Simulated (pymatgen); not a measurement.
# Na₂CO₃: X-ray and neutron lines compared

Na₂CO₃, hexagonal, space group P6₃/mmc (No. 194); a = 5.211 Å and c = 6.073 Å (computed by DFT). The two patterns below are simulations from the same structure, for X-rays of 0.4592 Å and neutrons of 1.5402 Å (without magnetic scattering). The axis d doesn’t depend on the wavelength, so lines of the same planes stand at the same place.

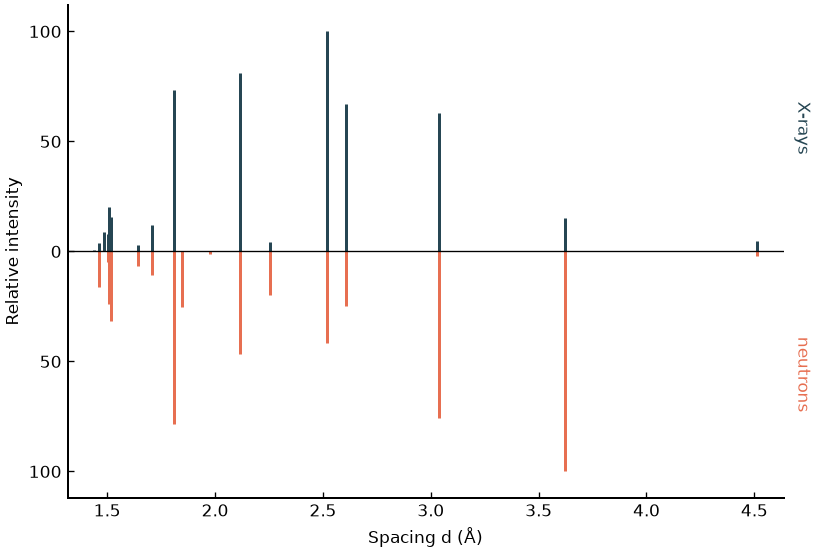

In the range that both cover, (102) (d = 2.519 Å) is the strongest line with X-rays and (101) (d = 3.622 Å) with neutrons. (101) goes from 15 % with X-rays to 100 % with neutrons. (102) goes from 100 % with X-rays to 42 % with neutrons. X-rays scatter from electrons, so Na with 11 of them outweighs C with 6, and the atoms' scattering falls off towards small d. Neutrons scatter from nuclei, without such a fall-off, and with scattering lengths that have nothing to do with the number of electrons: 3.6 fm for Na, 5.8 fm for O and 6.6 fm for C. The X-ray pattern was computed with B factors of 1.6 to 2.1 Å², the neutron pattern with B factors of 0.6 to 0.9 Å². Both patterns are scaled to their strongest line in the range shown; lines under about 0.5 % are missing. Whether Na₂CO₃ takes this structure at room conditions isn't tested here.

Run times and hardware (pymatgen, Na2CO3), all on 1 thread of Arm Neoverse N1, shared host:

| run | wall time |
| --- | --- |
| X-ray powder pattern | 2.3 s |
| neutron powder pattern | 2.3 s |
